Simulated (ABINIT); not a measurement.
# A GW chain in ABINIT: Mg2Si (Fm-3m), part 3 of 3

How does a plane-wave GW calculation on Mg2Si (Fm-3m) run from the first input to the gap?

ABINIT 10.8.3; PBE and many-body steps on it, plane waves. Known limits of the many-body steps: not at the basis limit; mesh may overstate the screening; coarse k mesh.

So far. Step 4 (Empty states on the mesh, 4×4×4 mesh, 240 bands): On this mesh the gap is 0.203 eV. Step 5 (Screening, 4×4×4 mesh, 232 bands, screening to 179.6 eV): Local fields lower ε∞ by 12 %.

### 6. Self-energy, 4×4×4 mesh, 232 bands, screening to 179.6 eV

The self-energy is evaluated for the states that the input lists, and the levels follow from it, in one-shot runs by the linearised quasiparticle equation.

This step: G0W0 on PBE, plane waves, norm-conserving pseudopotentials.

Contents of run.abi:

```
acell 3*1.0 Angstrom
rprim 
  -0.000000000000 3.175000000000 3.175000000000
  3.175000000000 -0.000000000000 3.175000000000
  3.175000000000 3.175000000000 -0.000000000000
ntypat 2
znucl 12 14
natom 3
typat 1 1 2
xred 
  0.250000000000 0.250000000000 0.250000000000
  0.750000000000 0.750000000000 0.750000000000
  0.000000000000 0.000000000000 0.000000000000
pp_dirpath "pseudos"
pseudos "Mg.upf, Si.upf"
ecut 38
ngkpt 4 4 4
nshiftk 1
shiftk 0 0 0
kptopt 1
chksymbreak 0
istwfk *1
occopt 1
irdwfk 1
optdriver 4
nband 232
gwcalctyp 0
ecutsigx 38
symsigma 1
nkptgw 8
kptgw 
  0.0000000000 0.0000000000 0.0000000000
  0.2500000000 0.0000000000 0.0000000000
  0.5000000000 0.0000000000 0.0000000000
  0.2500000000 0.2500000000 0.0000000000
  0.5000000000 0.2500000000 0.0000000000
  -0.2500000000 0.2500000000 0.0000000000
  0.5000000000 0.5000000000 0.0000000000
  -0.2500000000 0.5000000000 0.2500000000
bdgw 
  9 16
  9 16
  9 16
  9 16
  9 16
  9 16
  9 16
  9 16
ecuteps 6.6
irdscr 1
ppmodel 1
indata_prefix "in"
outdata_prefix "out"
tmpdata_prefix "tmp"
```

Launch:

```
$ OMP_NUM_THREADS=1 mpirun -n 8 abinit run.abi > log
```

Numbers of over 12 decimals in the logs are rounded to 6 here.

Output:

```text
.Version 10.8.3 of ABINIT. v10.8.2 released Aug 2026.

 Symmetries : space group Fm -3 m (#225); Bravais cF (face-center cubic)
[... echo of the input left out ...]
== DATASET  1 ==================================================================
-   mpi_nproc: 8, omp_nthreads: 1 (-1 if OMP is not activated)

--- !DatasetInfo
iteration_state: {dtset: 1, }
dimensions: {natom: 3, nkpt: 8, mband: 232, nsppol: 1, nspinor: 1, nspden: 1, mpw: 4909, }
cutoff_energies: {ecut:  38.0, pawecutdg:  -1.0, }
electrons: {nelect:   2.40000000E+01, charge:   0.00000000E+00, occopt:   1.00000000E+00, tsmear:   1.00000000E-02, }

 SIGMA: Calculation of the GW corrections

 Based on a program developped by R.W. Godby, V. Olevano, G. Onida, and L. Reining.
 Incorporated in ABINIT by V. Olevano, G.-M. Rignanese, and M. Torrent.
.Using double precision arithmetic ; gwpc =  8

[... cell and pseudopotentials left out ...]
--------------------------------------------------------------------------------

 ==== K-mesh for the wavefunctions ====
 Number of points in the irreducible wedge :     8
[... list of points left out ...]
 Together with 48 symmetry operations and time-reversal symmetry
 yields    64 points in the full Brillouin Zone.

 ==== Q-mesh for screening function ====
 Number of points in the irreducible wedge :     8
[... list of points left out ...]
 Together with 48 symmetry operations and time-reversal symmetry
 yields    64 points in the full Brillouin Zone.

 vcoul_init : cutoff-mode = AUXILIARY_FUNCTION
 q-points for optical limit:   1
     1)      0.000010    0.000020    0.000030
 setmesh: FFT mesh size selected  =    48x   48x   48
          total number of points  =       110592

 Number of electrons calculated from density =   24.0000; Expected =   24.0000
 average of density, n =  0.055559
 r_s =    1.6257
 omega_plasma =   22.7370 [eV]

 === KS Band Gaps ===
  >>>> For spin  1
   Minimum direct gap =   1.8612 [eV], located at k-point      :   0.0000  0.0000  0.0000
   Fundamental gap    =   0.2028 [eV], Top of valence bands at :   0.0000  0.0000  0.0000
                                       Bottom of conduction at :   0.5000  0.5000  0.0000
 SIGMA fundamental parameters:
 PLASMON POLE MODEL  1
 number of plane-waves for SigmaX                 4909
 number of plane-waves for SigmaC and W            339
 number of plane-waves for wavefunctions          4909
 number of bands                                   232
 number of independent spin polarizations            1
 number of spinorial components                      1
 number of k-points in IBZ                           8
 number of q-points in IBZ                           8
 number of symmetry operations                      48
 number of k-points in BZ                           64
 number of q-points in BZ                           64
 number of frequencies for dSigma/dE                 9
 frequency step for dSigma/dE [eV]                0.25
 number of omega for Sigma on real axis              0
 max omega for Sigma on real axis  [eV]           0.00
 zcut for avoiding poles [eV]                     0.10

 EPSILON^-1 parameters (SCR file):
 dimension of the eps^-1 matrix on file            339
 dimension of the eps^-1 matrix used               339
 number of plane-waves for wavefunctions          4909
 number of bands                                   232
 number of q-points in IBZ                           8
 number of frequencies                               2
 number of real frequencies                          1
 number of imag frequencies                          1

 matrix elements of self-energy operator (all in [eV])

 Perturbative Calculation

--- !SelfEnergy_ee
iteration_state: {dtset: 1, }
kpoint     : [   0.000,    0.000,    0.000, ]
spin       : 1
KS_gap     :    1.861
QP_gap     :    2.344
Delta_QP_KS:    0.483
data: !SigmaeeData |
     Band     E0 <VxcDFT>   SigX SigC(E0)      Z dSigC/dE  Sig(E)    E-E0       E
        9  -5.008  -9.811 -15.773   5.918   0.528  -0.895  -9.834  -0.024  -5.032
       10   4.112 -10.076 -11.371   0.483   0.754  -0.326 -10.689  -0.612   3.500
       11   4.112 -10.076 -11.371   0.483   0.754  -0.326 -10.689  -0.612   3.500
       12   4.112 -10.076 -11.371   0.483   0.754  -0.326 -10.689  -0.612   3.500
       13   5.974  -9.239  -5.128  -4.281   0.764  -0.309  -9.369  -0.130   5.844
       14   6.676  -9.526  -5.406  -4.001   0.763  -0.310  -9.435   0.090   6.767
       15   6.676  -9.526  -5.406  -4.001   0.763  -0.310  -9.435   0.090   6.767
       16   6.676  -9.526  -5.406  -4.001   0.763  -0.310  -9.435   0.090   6.767

--- !SelfEnergy_ee
iteration_state: {dtset: 1, }
kpoint     : [   0.250,    0.000,    0.000, ]
spin       : 1
KS_gap     :    2.085
QP_gap     :    2.655
Delta_QP_KS:    0.570
data: !SigmaeeData |
     Band     E0 <VxcDFT>   SigX SigC(E0)      Z dSigC/dE  Sig(E)    E-E0       E
        9  -4.467  -9.940 -15.646   5.502   0.599  -0.670 -10.062  -0.122  -4.588
       10   1.320  -9.574 -11.924   1.552   0.736  -0.358 -10.162  -0.588   0.732
[...]
--- !SelfEnergy_ee
iteration_state: {dtset: 1, }
kpoint     : [   0.500,    0.000,    0.000, ]
spin       : 1
KS_gap     :    1.957
QP_gap     :    2.524
Delta_QP_KS:    0.568
data: !SigmaeeData |
     Band     E0 <VxcDFT>   SigX SigC(E0)      Z dSigC/dE  Sig(E)    E-E0       E
[...]
--- !SelfEnergy_ee
iteration_state: {dtset: 1, }
kpoint     : [   0.250,    0.250,    0.000, ]
spin       : 1
KS_gap     :    2.472
QP_gap     :    3.078
Delta_QP_KS:    0.607
data: !SigmaeeData |
     Band     E0 <VxcDFT>   SigX SigC(E0)      Z dSigC/dE  Sig(E)    E-E0       E
[...]
--- !SelfEnergy_ee
iteration_state: {dtset: 1, }
kpoint     : [   0.500,    0.250,    0.000, ]
spin       : 1
KS_gap     :    2.462
QP_gap     :    2.973
Delta_QP_KS:    0.511
data: !SigmaeeData |
     Band     E0 <VxcDFT>   SigX SigC(E0)      Z dSigC/dE  Sig(E)    E-E0       E
[...]
--- !SelfEnergy_ee
iteration_state: {dtset: 1, }
kpoint     : [  -0.250,    0.250,    0.000, ]
spin       : 1
KS_gap     :    2.610
QP_gap     :    3.156
Delta_QP_KS:    0.546
data: !SigmaeeData |
     Band     E0 <VxcDFT>   SigX SigC(E0)      Z dSigC/dE  Sig(E)    E-E0       E
[...]
--- !SelfEnergy_ee
iteration_state: {dtset: 1, }
kpoint     : [   0.500,    0.500,    0.000, ]
spin       : 1
KS_gap     :    2.150
QP_gap     :    2.579
Delta_QP_KS:    0.428
data: !SigmaeeData |
     Band     E0 <VxcDFT>   SigX SigC(E0)      Z dSigC/dE  Sig(E)    E-E0       E
[...]
--- !SelfEnergy_ee
iteration_state: {dtset: 1, }
kpoint     : [  -0.250,    0.500,    0.250, ]
spin       : 1
KS_gap     :    5.333
QP_gap     :    5.676
Delta_QP_KS:    0.343
data: !SigmaeeData |
     Band     E0 <VxcDFT>   SigX SigC(E0)      Z dSigC/dE  Sig(E)    E-E0       E
[...]
12   1.453  -9.145 -11.236   1.331   0.744  -0.344  -9.711  -0.565   0.888
       13   6.786  -8.419  -4.635  -4.074   0.765  -0.308  -8.641  -0.222   6.564
       14   7.681  -9.751  -5.249  -4.484   0.754  -0.326  -9.737   0.014   7.695
       15   7.681  -9.751  -5.249  -4.484   0.754  -0.326  -9.737   0.014   7.695
       16   8.014  -8.695  -4.033  -4.728   0.755  -0.324  -8.745  -0.050   7.964

 New Fermi energy :        1.405089E-01 Ha ,    3.823443E+00 eV

 === QP Band Gaps ===
  >>>> For spin  1
   Minimum direct gap =   2.3438 [eV], located at k-point      :   0.0000  0.0000  0.0000
   Fundamental gap    =   0.6468 [eV], Top of valence bands at :   0.0000  0.0000  0.0000
                                       Bottom of conduction at :   0.5000  0.5000  0.0000

== END DATASET(S) ==============================================================
================================================================================

 -outvars: echo values of variables after computation  --------
           etotal      0.0000000000E+00
            nband         232
             nkpt           8
          spgroup         225
 [... the other variables as echoed above ...]

 Calculation completed.
```

Run time: 3.6 min. Hardware: 8 MPI ranks of Arm Neoverse V1, shared host; peak memory 3.1 GiB; 28 min of CPU time.

Numbers from this step:

| Property | Result |
| --- | --- |
| G0W0 gap on the mesh | 0.6470 eV |
| starting gap on the mesh | 0.2028 eV |
| k of the valence top | 0, 0, 0 |
| k of the conduction bottom | 0.5, 0.5, 0 |
| Z at the valence top | 0.754 |
| Z at the conduction bottom | 0.777 |
| least direct G0W0 gap on the computed points | 2.344 eV |

The gap on the mesh goes from 0.20 eV to 0.65 eV, a correction of +0.44 eV.

Limits: finite bands, cutoff and mesh; coarse k mesh. v1 is the top filled band, c1 the lowest empty one. The levels before and after the correction (eV, zero at the valence-band top of each column):

|  | conduction bottom | valence top |
| --- | --- | --- |
| Kohn-Sham | 0.20 | 0.00 |
| G0W0 | 0.65 | 0.00 |

|  | level | energy (eV) |
| --- | --- | --- |
| Kohn-Sham | Γ v3-v1 | 0.000 |
| Kohn-Sham | Γ c1 | 1.861 |
| Kohn-Sham | Γ c2-c3 | 2.564 |
| Kohn-Sham | (0.5 0.5 0) v3 | -4.439 |
| Kohn-Sham | (0.5 0.5 0) v2-v1 | -1.947 |
| Kohn-Sham | (0.5 0.5 0) c1 | 0.203 |
| Kohn-Sham | (0.5 0.5 0) c2 | 0.407 |
| Kohn-Sham | (0.5 0.5 0) c3 | 7.937 |
| G0W0 | Γ v3-v1 | 0.000 |
| G0W0 | Γ c1 | 2.344 |
| G0W0 | Γ c2-c3 | 3.267 |
| G0W0 | (0.5 0.5 0) v3 | -4.430 |
| G0W0 | (0.5 0.5 0) v2-v1 | -1.932 |
| G0W0 | (0.5 0.5 0) c1 | 0.647 |
| G0W0 | (0.5 0.5 0) c2 | 1.012 |
| G0W0 | (0.5 0.5 0) c3 | 8.333 |

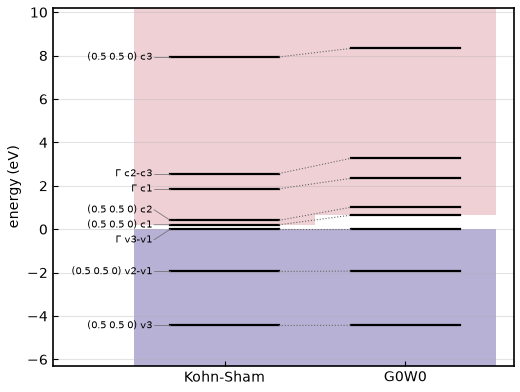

Levels before and after the correction. Shaded: valence and conduction bands.

### 7. Where the time went

Times are wall times on 8 MPI ranks of Arm Neoverse V1, shared host, good to a factor of about two.

| step | time | share | memory (GiB) |
| --- | --- | --- | --- |
| ground state | 7.5 s | 2 % | 0.65 |
| bands along the symmetry lines | 10 s | 3 % | 0.59 |
| empty states on the mesh | 89 s | 23 % | 10 |
| screening | 75 s | 19 % | 2.9 |
| self-energy | 3.6 min | 54 % | 3.1 |

### 8. What came out

- PBE gap: 0.20 eV, indirect
- G0W0 gap on the mesh: 0.65 eV
- GW settings: 4×4×4 mesh, 232 bands, screening to 179.6 eV, Godby-Needs plasmon pole
- known limits: not at the basis limit; mesh may overstate the screening; coarse k mesh

What this shows: G0W0 moves the gap on the mesh from 0.20 eV to 0.65 eV (+0.44 eV), with Z of 0.75 and 0.78 at the edges. Local fields lower the RPA ε∞ on this mesh from 31.60 to 27.73. The dearest step here is «self-energy». Bands and cutoff are finite, so the gap is not at the basis limit. The miss can reach some tenths of an eV and take either sign; the mesh is an error of its own. The 4×4×4 mesh is coarse for this cell, which bears on the long-range parts of exchange and screening. The RPA ε∞ on this mesh reaches over 25; with a narrow direct gap a coarse mesh can overstate it, and the correction is then too small.

[Paths, hosts, dates, memory and timing lines, banners, echoed tables and standing remarks are left out of the program output.]

[Logs are printed without paths, hosts, clocks, repeated set-up lines and the standing remarks that a program may print on its own settings, such as how far it seeks lower states.]

[Runs of the session that timed out or met a known fault of the program may be left out.]

[Hosts, paths, dates, database ids (printed as entryN), source tags and the programs' standing remarks are cut or masked in the printed files.]

[G0W0 gaps are taken among the corrected bands and points alone; a level outside them can change the order at an edge.]

[Where the unnamed code stands beside ABINIT at settings called matched, ABINIT's density can come from a denser mesh and the files from another edition; pairs whose starting gaps differed by over 0.03 eV were left out, so agreement reads better than it is.]
